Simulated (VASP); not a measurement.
# LiCl: density of states

LiCl (space group Fm3̄m, No. 225), with a = 5.144 Å. Computed with PBE in VASP (11 × 11 × 11 k-points). The cell was relaxed with PBE. Zero is the top of the valence band.

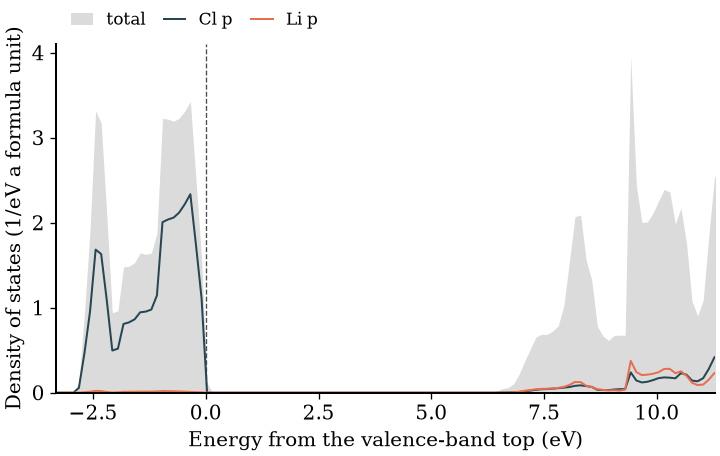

Between 0 and 6.29 eV the mesh has no states: that is the gap. The filled states reach without a break from zero down to about −2.8 eV and hold 6 electrons a formula unit; taken together they are mostly Cl p (about 60 %). The run's other 4 electrons a formula unit lie deeper. PBE as a rule gives too small a gap, so the measured one is probably larger. Shares are parts of the total, and like the curves by orbital they count only what lies inside spheres round the atoms.

Measured cost: 18 s on 2 MPI ranks of AMD EPYC 7R43 (Zen 3), shared host (VASP, SCF and DOS, PBE, LiCl, 2 atoms, k-mesh 11×11×11, cutoff 650 eV).
